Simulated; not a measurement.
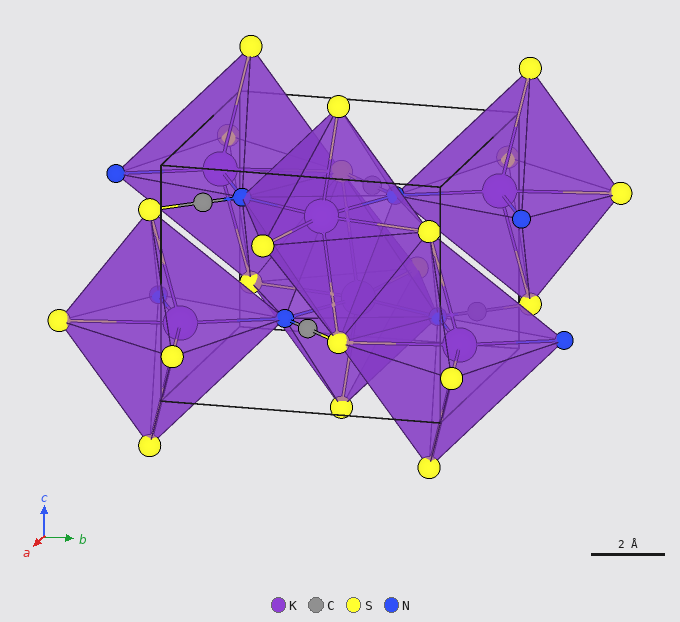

*The input geometry (polyhedral view of the cell of the calculation, seen slightly off an axis; polyhedra are completed across the faces of the cell).*

KCSN: field-gradient calculation

- system: KCSN (16 atoms in the cell)
- method: DFT, r2SCAN, plane-wave PAW, default files, scalar-relativistic, frozen cores, no spin polarisation

The structure derives from a Materials Project entry. It belongs to a series of runs on one base structure; here: functional r2SCAN. Figures and captions count atoms from 1; the log counts them from 0 in places.

**What the program printed**
```
Engine: dft, x86_64-unknown-linux-gnu
Pseudopotentials: kind: paw
Pseudopotential: K, paw, valence charge 9, recommended cutoff 500 eV (meta_gga), K.paw
Pseudopotential: C, paw, valence charge 4, recommended cutoff 500 eV (meta_gga), C.paw
Pseudopotential: S, paw, valence charge 6, recommended cutoff 500 eV (meta_gga), S.paw
Pseudopotential: N, paw, valence charge 5, recommended cutoff 500 eV (meta_gga), N.paw
Functional definition: r2SCAN
  parameter k0 = 0.174
  parameter k1 = 0.065
  parameter a1 = 4.9479
  exchange = r2scan_x(k0 = k0, k1 = k1, a1 = a1)
  correlation = r2scan_c
Crystal: 16 atoms, lattice volume = 423.735 Å³
Basis set: ecut = 500 eV, 10785 PW (Γ), exchange–correlation on 240×240×200 points (64 copies of the dense FFT grid, shifted against one another)
Bands: 64, of which v1, the nominal top of the filled ones, is band 48 counted from 1 (47 counted from 0)
Symmetry: 8 space group operations
Space group: Pbcm (ITA 57), of the structure as read, at distance tolerance 7.5e-5 Å
k-points: 27 of 64
Non-local potential: K, projectors of the file, l = 0: 3, l = 1: 2, l = 2: 2
Non-local potential: C, projectors of the file, l = 0: 2, l = 1: 2, l = 2: 1
Non-local potential: S, projectors of the file, l = 0: 2, l = 1: 2, l = 2: 2
Non-local potential: N, projectors of the file, l = 0: 2, l = 1: 2, l = 2: 1
PAW form: soft (Blöchl's): semilocal exchange-correlation on the pseudo side does not see the compensation charge
PAW frozen core: K, as the file was generated: the input asks for it (`frozen_core: stored`)
PAW frozen core: C, as the file was generated: the input asks for it (`frozen_core: stored`)
PAW frozen core: S, as the file was generated: the input asks for it (`frozen_core: stored`)
PAW frozen core: N, as the file was generated: the input asks for it (`frozen_core: stored`)
PAW one-centre angular grid: K, 302 points (default); XC on 160 Gauss nodes
PAW one-centre angular grid: C, 302 points (default); XC on 239 of its mesh's 2573 points in the sphere
PAW one-centre angular grid: S, 302 points (default); XC on 160 Gauss nodes
PAW one-centre angular grid: N, 302 points (default); XC on 160 Gauss nodes
Initial density: superposition of atomic densities (neutral atoms: chi_scale 0, normalization atom), corrected by the library's trained network
Initial wavefunctions: pseudopotential atomic-orbital guess
Functional: x = r2scan, c = r2scan; τ floored in thin density (d = 2e-4 eV/Å³)
SCF iter   1: F=—  HF=-12346.349096 eV  |F-HF|=—  |Δ(HF+E_count)|=         —  Δρ=5.44e-3  dr2=1.30e-1  dr2_τ=1.33e0  ethr=1.77e-3  ⟨swp⟩=7.6  Hψ=8288  notcnv=0  defer=4
preconditioner: auto → Resta (q_TF=auto, 2.130 Å⁻¹)  ε∞=2.5  [insulator: Δε(μ)=4.301 eV  Ē_g=13.786 eV  σ=0.020 eV  W_gap=1.00  n_scr=72 (ndim 8)  ℏωp=16.9 eV  f_vac=0.160  D(μ)=0.00/eV (n_scr^D=0)  ε∞_Penn≈2.5]
SCF iter   2: F=—  HF=-12346.399178 eV  |F-HF|=—  |Δ(HF+E_count)|=   5.01e-2  Δρ=3.21e-3  dr2=2.42e-2  dr2_τ=6.38e-3  ethr=1.35e-4  ⟨swp⟩=2.2  Hψ=3403  notcnv=0  defer=221
SCF iter   3: F=—  HF=-12346.391152 eV  |F-HF|=—  |Δ(HF+E_count)|=   8.03e-3  Δρ=1.37e-3  dr2=5.85e-3  dr2_τ=8.95e-4  ethr=2.52e-5  ⟨swp⟩=2.0  Hψ=2906  notcnv=0  defer=221
SCF iter   4: F=—  HF=-12346.389173 eV  |F-HF|=—  |Δ(HF+E_count)|=   1.98e-3  Δρ=4.26e-4  dr2=6.18e-4  dr2_τ=3.96e-5  ethr=6.09e-6  ⟨swp⟩=2.3  Hψ=2086  notcnv=0  defer=221
SCF iter   5: F=—  HF=-12346.389248 eV  |F-HF|=—  |Δ(HF+E_count)|=   7.55e-5  Δρ=9.51e-5  dr2=7.42e-5  dr2_τ=3.49e-6  ethr=6.44e-7  ⟨swp⟩=2.3  Hψ=2403  notcnv=0  defer=221
SCF iter   6: F=—  HF=-12346.388953 eV  |F-HF|=—  |Δ(HF+E_count)|=   2.95e-4  Δρ=3.03e-5  dr2=7.00e-6  dr2_τ=3.02e-7  ethr=7.73e-8  ⟨swp⟩=2.0  Hψ=2454  notcnv=0  defer=221
SCF iter   7: F=—  HF=-12346.388964 eV  |F-HF|=—  |Δ(HF+E_count)|=   1.15e-5  Δρ=9.69e-6  dr2=3.74e-7  dr2_τ=3.92e-8  ethr=7.29e-9  ⟨swp⟩=2.0  Hψ=2363  notcnv=0  defer=221
SCF iter   8: F=-12346.388965 eV  HF=-12346.388965 eV  |F-HF|=2.82e-8  |Δ(HF+E_count)|=   4.87e-7  Δρ=2.28e-6  dr2=1.94e-8  dr2_τ=1.41e-9  ethr=1.04e-10  ⟨swp⟩=12.8  Hψ=9441  notcnv=0
SCF 1 converged in 8 iterations: F = -12346.388965 eV  dr2 = 1.94e-8
  greatest PAW one-centre occupation: 0.989 electrons in one spin orbital (limit 2), on the K atom at site 3 (counted from 0), in its partial waves of l = 0
SCF converged after 8 iterations
Free energy (F): -12346.388965 eV
Harris-Foulkes:  -12346.388965 eV  (|F-HF|=2.82e-8)
Internal energy: -12346.388965 eV  (E = F + TS)
E sigma→0 (E₀):  -12346.388965 eV
Fermi energy:    2.701638 eV
--- Per-component energies (eV) ---
  E_band       = -884.860942
  E_kinetic    = 2298.136731
  E_local      = -5658.794245  (includes V_loc(G=0)·N_el)
  E_nonlocal   = 457.366367
  E_hartree    = 1925.645254
  E_xc         = -1316.879213
  E_vxc        = -1711.660118  (∫ρ·V_xc dr)
  E_paw        = -6506.740820  (= ΣΔE_a)
  E_vpaw       = -223.967031  (= ΣTr[D̂ρ^β])
  E_aug_tail   = 0.000084  (compensation charges beyond the density's cutoff)
  E_vtau       = 102.766980  (kinetic-family band-sum trace: ∫τ·v_τ [+ j·A + Jᵃ·Aᵃ] dr)
  E_ewald      = -3545.123123
  E_smearing   = -0.000000  (= −TS)
  E_closure    = 0.000000  (closes the sum)
  Σ components = -12346.388965   (vs F -12346.388965, Δ=0.00e0)
--- Forces (eV/Å), atoms counted from 1 ---
  atom   1  K      0.22206237    -0.05759527     0.00000000
  atom   2  K      0.22206237     0.05759527    -0.00000000
  atom   3  K     -0.22206237     0.05759527    -0.00000000
  atom   4  K     -0.22206237    -0.05759527     0.00000000
  atom   5  C     -1.04613641     1.28408260     0.00000000
  atom   6  C      1.04613641    -1.28408260    -0.00000000
  atom   7  C     -1.04613641    -1.28408260    -0.00000000
  atom   8  C      1.04613641     1.28408260     0.00000000
  atom   9  S     -0.05655514     0.26707827     0.00000000
  atom  10  S      0.05655514     0.26707827     0.00000000
  atom  11  S     -0.05655514    -0.26707827    -0.00000000
  atom  12  S      0.05655514    -0.26707827    -0.00000000
  atom  13  N     -1.38279815    -1.55013065    -0.00000000
  atom  14  N      1.38279815    -1.55013065    -0.00000000
  atom  15  N     -1.38279815     1.55013065     0.00000000
  atom  16  N      1.38279815     1.55013065     0.00000000
  max |Σ_I F_I| component: 4.44e-16 eV/Å
--- Stress (GPa, compression-positive) ---
       -2.662690       0.000000      -0.000000
        0.000000      -3.378582       0.000000
       -0.000000       0.000000      -0.821453
  P = ⅓ Tr σ = -2.2876 GPa (-22.876 kbar)
--- PAW observables at the nuclei: V_zz in 10²¹ V/m², potentials from the cell's mean, atoms counted from 1 ---
  atom   1  K  V_zz =    +1.163651   η = 0.3627   by run symmetry: allowed   C_q = +1.6967 MHz
            electrostatic potential = -2060.300560 V   contact ρ = none
  atom   2  K  V_zz =    +1.163651   η = 0.3627   by run symmetry: allowed   C_q = +1.6967 MHz
            electrostatic potential = -2060.300560 V   contact ρ = none
  atom   3  K  V_zz =    +1.163651   η = 0.3627   by run symmetry: allowed   C_q = +1.6967 MHz
            electrostatic potential = -2060.300560 V   contact ρ = none
  atom   4  K  V_zz =    +1.163651   η = 0.3627   by run symmetry: allowed   C_q = +1.6967 MHz
            electrostatic potential = -2060.300560 V   contact ρ = none
  atom   5  C  V_zz =    -2.986674   η = 0.1710   by run symmetry: allowed
            electrostatic potential = -407.234722 V   contact ρ = none
  atom   6  C  V_zz =    -2.986674   η = 0.1710   by run symmetry: allowed
            electrostatic potential = -407.234722 V   contact ρ = none
  atom   7  C  V_zz =    -2.986674   η = 0.1710   by run symmetry: allowed
            electrostatic potential = -407.234722 V   contact ρ = none
  atom   8  C  V_zz =    -2.986674   η = 0.1710   by run symmetry: allowed
            electrostatic potential = -407.234722 V   contact ρ = none
  atom   9  S  V_zz =   +22.060868   η = 0.0428   by run symmetry: allowed   C_q = -37.0200 MHz
            electrostatic potential = -1626.763050 V   contact ρ = none
  atom  10  S  V_zz =   +22.060868   η = 0.0428   by run symmetry: allowed   C_q = -37.0200 MHz
            electrostatic potential = -1626.763050 V   contact ρ = none
  atom  11  S  V_zz =   +22.060868   η = 0.0428   by run symmetry: allowed   C_q = -37.0200 MHz
            electrostatic potential = -1626.763050 V   contact ρ = none
  atom  12  S  V_zz =   +22.060868   η = 0.0428   by run symmetry: allowed   C_q = -37.0200 MHz
            electrostatic potential = -1626.763050 V   contact ρ = none
  atom  13  N  V_zz =    -4.705614   η = 0.0748   by run symmetry: allowed   C_q = -2.3257 MHz
            electrostatic potential = -508.033953 V   contact ρ = none
  atom  14  N  V_zz =    -4.705614   η = 0.0748   by run symmetry: allowed   C_q = -2.3257 MHz
            electrostatic potential = -508.033953 V   contact ρ = none
  atom  15  N  V_zz =    -4.705614   η = 0.0748   by run symmetry: allowed   C_q = -2.3257 MHz
            electrostatic potential = -508.033953 V   contact ρ = none
  atom  16  N  V_zz =    -4.705614   η = 0.0748   by run symmetry: allowed   C_q = -2.3257 MHz
            electrostatic potential = -508.033953 V   contact ρ = none
--- Band table (eV; the first three rows and the last of 27) ---
  k-point 0: bands = ["-29.4173", "-29.4162", "-29.4161", "-29.4158", "-17.1496", "-17.1227", "-17.0976", "-17.0935", "-13.2593", "-13.2506", "-13.2236", "-13.1837", "-12.1838", "-12.1712", "-12.1695", "-12.1600", "-12.1422", "-12.1274", "-12.1259", "-12.1191", "-12.0800", "-12.0780", "-12.0740", "-12.0591", "-5.6095", "-5.5431", "-5.4017", "-5.3867", "-3.3555", "-3.2973", "-3.2680", "-3.1449", "-3.1358", "-3.0615", "-2.9760", "-2.8714", "-2.8663", "-2.8088", "-2.7145", "-2.6779", "-0.3193", "-0.1857", "-0.1610", "-0.1568", "-0.0347", "0.2570", "0.2798", "0.5368", "4.8455", "5.6211", "5.6723", "5.7053", "5.9459", "6.0184", "6.1692", "6.2457", "6.3694", "6.5297", "6.6072", "6.6881", "6.8559", "7.4601", "7.4703", "7.4769"]
  k-point 1: bands = ["-29.4171", "-29.4162", "-29.4161", "-29.4160", "-17.1428", "-17.1192", "-17.1061", "-17.0985", "-13.2621", "-13.2607", "-13.2419", "-13.2101", "-12.1589", "-12.1536", "-12.1517", "-12.1473", "-12.1392", "-12.1281", "-12.1266", "-12.1211", "-12.0738", "-12.0716", "-12.0679", "-12.0557", "-5.5823", "-5.5238", "-5.4256", "-5.4238", "-3.3295", "-3.2779", "-3.2699", "-3.2390", "-3.0956", "-3.0704", "-3.0112", "-3.0068", "-2.8035", "-2.8029", "-2.7346", "-2.6980", "-0.3063", "-0.2135", "-0.2063", "0.0012", "0.0475", "0.2134", "0.2849", "0.4001", "5.0991", "5.6301", "5.6758", "5.6934", "5.9521", "5.9892", "6.1296", "6.2318", "6.4799", "6.4886", "6.5848", "6.6451", "7.2102", "7.6381", "7.6416", "7.6474"]
  k-point 2: bands = ["-29.4165", "-29.4165", "-29.4161", "-29.4161", "-17.1253", "-17.1253", "-17.1096", "-17.1096", "-13.2649", "-13.2649", "-13.2501", "-13.2501", "-12.1386", "-12.1386", "-12.1377", "-12.1377", "-12.1322", "-12.1322", "-12.1249", "-12.1249", "-12.0607", "-12.0607", "-12.0573", "-12.0573", "-5.5098", "-5.5098", "-5.4751", "-5.4751", "-3.2896", "-3.2896", "-3.2419", "-3.2419", "-3.1526", "-3.1526", "-3.0415", "-3.0415", "-2.7769", "-2.7769", "-2.7479", "-2.7479", "-0.2958", "-0.2958", "0.0425", "0.0425", "0.1476", "0.1476", "0.2206", "0.2206", "5.5241", "5.5241", "5.6478", "5.6478", "5.9589", "5.9589", "6.1961", "6.1961", "6.4124", "6.4124", "6.7032", "6.7032", "7.6363", "7.6363", "7.9243", "7.9243"]
  k-point 26: bands = ["-29.4163", "-29.4163", "-29.4163", "-29.4163", "-17.1196", "-17.1196", "-17.1196", "-17.1196", "-13.2297", "-13.2297", "-13.2297", "-13.2297", "-12.1304", "-12.1304", "-12.1304", "-12.1304", "-12.1244", "-12.1244", "-12.1244", "-12.1244", "-12.1028", "-12.1028", "-12.1028", "-12.1028", "-5.4490", "-5.4490", "-5.4490", "-5.4490", "-3.4177", "-3.4177", "-3.4177", "-3.4177", "-3.0378", "-3.0378", "-3.0378", "-3.0378", "-2.7751", "-2.7751", "-2.7751", "-2.7751", "-0.0628", "-0.0628", "-0.0628", "-0.0628", "0.2646", "0.2646", "0.2646", "0.2646", "5.6904", "5.6904", "5.6904", "5.6904", "5.8491", "5.8491", "5.8491", "5.8491", "6.4522", "6.4522", "6.4522", "6.4522", "7.8763", "7.8763", "7.8763", "7.8763"]
--- Löwdin populations: 16 sites ---
  site symbol       q [e]
     0      K      8.1877
     1      K      8.1877
     2      K      8.1877
     3      K      8.1877
     4      C      4.0212
     5      C      4.0212
     6      C      4.0212
     7      C      4.0212
     8      S      6.2340
     9      S      6.2340
    10      S      6.2340
    11      S      6.2340
    12      N      5.3896
    13      N      5.3896
    14      N      5.3896
    15      N      5.3896
  spilling = 0.006978 (of n_electrons = 96.000000)
```

**File populations.tsv**
```
# site	symbol	l	j	q
# orbitals = lowdin
# n_electrons = 96.000000
# spilling = 0.006978
0	K	0_3S	-	1.997558
0	K	0_4S	-	0.197595
0	K	1_3P	-	5.992530
1	K	0_3S	-	1.997558
1	K	0_4S	-	0.197595
1	K	1_3P	-	5.992530
2	K	0_3S	-	1.997558
2	K	0_4S	-	0.197595
2	K	1_3P	-	5.992530
3	K	0_3S	-	1.997558
3	K	0_4S	-	0.197595
3	K	1_3P	-	5.992530
4	C	0_2S	-	1.005386
4	C	1_2P	-	3.015836
5	C	0_2S	-	1.005386
5	C	1_2P	-	3.015836
6	C	0_2S	-	1.005386
6	C	1_2P	-	3.015836
7	C	0_2S	-	1.005386
7	C	1_2P	-	3.015836
8	S	0_3S	-	1.691696
8	S	1_3P	-	4.542330
9	S	0_3S	-	1.691696
9	S	1_3P	-	4.542330
10	S	0_3S	-	1.691696
10	S	1_3P	-	4.542330
11	S	0_3S	-	1.691696
11	S	1_3P	-	4.542330
12	N	0_2S	-	1.518578
12	N	1_2P	-	3.871016
13	N	0_2S	-	1.518578
13	N	1_2P	-	3.871016
14	N	0_2S	-	1.518578
14	N	1_2P	-	3.871016
15	N	0_2S	-	1.518578
15	N	1_2P	-	3.871016
```

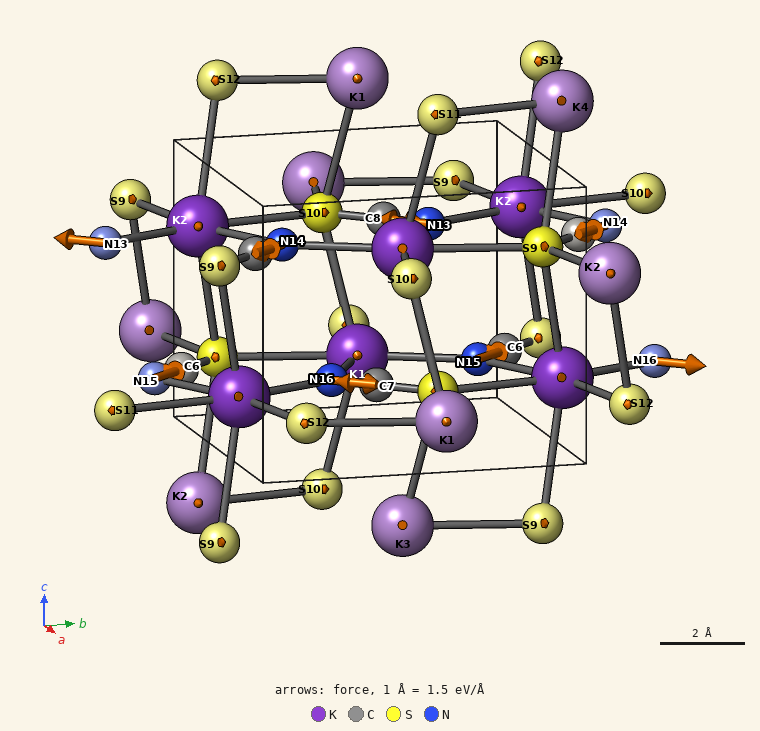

*Forces on the atoms as orange arrows (ball-and-stick view of the cell of the calculation, seen slightly off an axis; neighbours outside the cell are drawn fainter; atoms are numbered from 1 in the order of the input).*

The largest act on all 4 N atoms (2.08 eV/Å); all 4 C atoms (1.66 eV/Å). The geometry is not a stationary point of this energy.

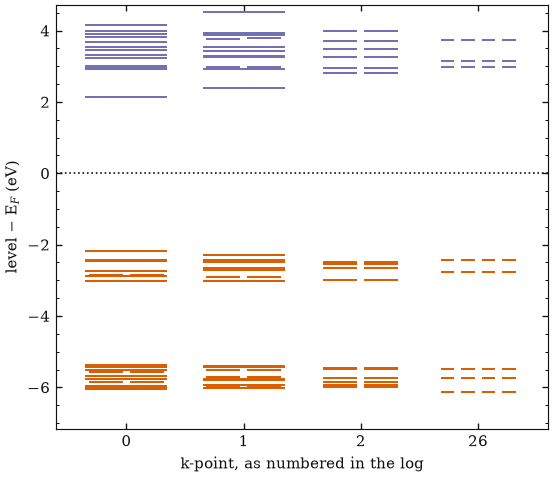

*Kohn–Sham levels near the Fermi level (dotted) at the few k-points that the log prints; levels within 0.02 eV of each other stand side by side.*

Among these points the highest filled and lowest empty levels are 4.31 eV apart, which is the gap on the mesh.

This output came from the following input.

**The input**
```yaml
crystal:
  lattice:
    - [7.832215, 0.0, 0.0]
    - [0.0, 8.010559, 0.0]
    - [0.0, 0.0, 6.753785]
  atoms:
    - { symbol: K, position: [0.256088, 0.497317, 0.25] }
    - { symbol: K, position: [0.256088, 0.002683, 0.75] }
    - { symbol: K, position: [0.743912, 0.502683, 0.75] }
    - { symbol: K, position: [0.743912, 0.997317, 0.25] }
    - { symbol: C, position: [0.688045, 0.062526, 0.75] }
    - { symbol: C, position: [0.311955, 0.937474, 0.25] }
    - { symbol: C, position: [0.688045, 0.437474, 0.25] }
    - { symbol: C, position: [0.311955, 0.562526, 0.75] }
    - { symbol: S, position: [0.830983, 0.912026, 0.75] }
    - { symbol: S, position: [0.169017, 0.412026, 0.75] }
    - { symbol: S, position: [0.830983, 0.587974, 0.25] }
    - { symbol: S, position: [0.169017, 0.087974, 0.25] }
    - { symbol: "N", position: [0.414439, 0.673661, 0.75] }
    - { symbol: "N", position: [0.585561, 0.173661, 0.75] }
    - { symbol: "N", position: [0.414439, 0.826339, 0.25] }
    - { symbol: "N", position: [0.585561, 0.326339, 0.25] }
kpoints:
  mp_grid: { grid: [4, 4, 4] }
scf:
  occupations: { method: fermi_dirac, width: 0.02 }
hamiltonian:
  xc: r2scan
  pseudopotentials: { kind: paw, frozen_core: stored }
output:
  forces: true
  stress: true
  populations: true
  efg: { quadrupole_moments_barn: { K: 0.0603, S: -0.0694, "N": 0.02044 } }
```

Command:
```bash
dft run input.yaml --threads 1 --pin off --max-ram 3072MiB --backend cpu --events-out ev --progress --plain --runs-dir out
```

**Results in brief**

| quantity | value |
| --- | --- |
| outcome | converged |
| space group (tolerance 0.01 Å) | Pbcm (57) |
| electrons treated | 96 |
| free energy | −12346.3890 eV |
| Fermi energy | 2.702 eV |
| gap on the k-point mesh | 4.31 eV |
| pressure | −2.29 GPa |
| field gradient V_zz (10²¹ V/m²) | K 1.16, K 1.16, K 1.16, K 1.16, C −2.99, C −2.99, C −2.99, C −2.99 (the first 8 of 16 sites) |
| largest force (length of the vector), held atoms and coordinates included | 2.077 eV/Å |
| hardware | 1 thread of Intel Xeon (Sapphire Rapids), 64 GiB of memory available, shared host |
| wall time | 84 s |
| peak memory | 1.7 GiB |
